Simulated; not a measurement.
# Se: electron bands by LDA and PBE

Selenium (Se), trigonal, space group P3₁21 (No. 152), a = 4.366 Å and c = 4.954 Å. The same cell and path were run with LDA and PBE. Each set has its zero at its own valence-band top.

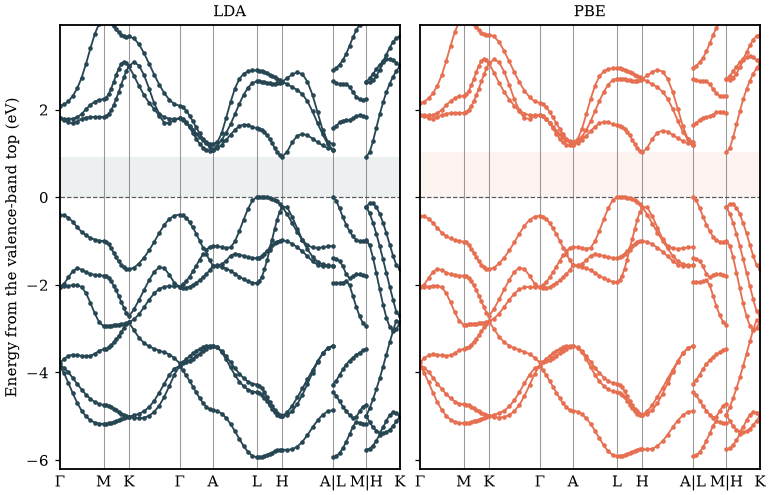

| functional | gap on the path (eV) | smallest vertical gap (eV) | valence top | conduction bottom |
| --- | --- | --- | --- | --- |
| LDA | 0.92 | 1.10 | L | H |
| PBE | 1.02 | 1.21 | L | H |

PBE gives the widest gap on this path, 1.02 eV, and LDA the narrowest, 0.92 eV: 0.10 eV apart. Both band edges stay at the same points. Spin–orbit coupling isn't included.

Values given without a source come from calculations.

Measured cost of the runs behind these results (SCF, bands and DOS, Se, 3 atoms, k-mesh 6×6×6, cutoff 420 eV, dense mesh 12×12×10), all on 2 threads of Arm Neoverse V1, shared host:

| level | wall time |
| --- | --- |
| PBE | 30 s |
| LDA | 30 s |
